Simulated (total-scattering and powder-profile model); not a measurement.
# Small-angle scattering by a nanoparticle of Mn₃Al

A sphere 3 nm across, with 1243 atoms, was cut from crystalline Mn₃Al, and its scattering of X-rays was summed over all pairs of atoms. It lies in vacuum.

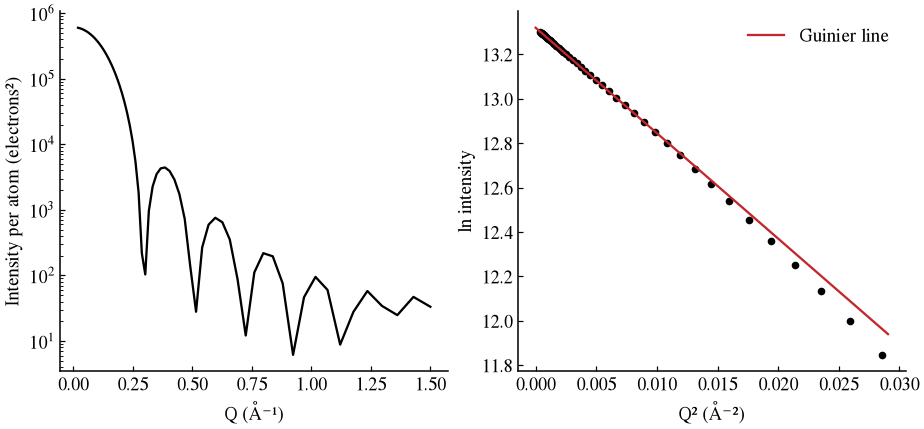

At small Q the intensity follows exp(−Q²R_g²/3). The slope of ln I against Q² is −47.5 Å², so R_g = √(3 × 47.5) = 11.9 Å; the atoms' positions give 11.7 Å. For a smooth sphere R_g = √(3/5) R, 11.6 Å for the radius of 15 Å. The first minimum, at 0.30 Å⁻¹, tells the size too: a sphere has it where QR = 4.49, so R = 15.0 Å.

Values given without a source come from calculations.
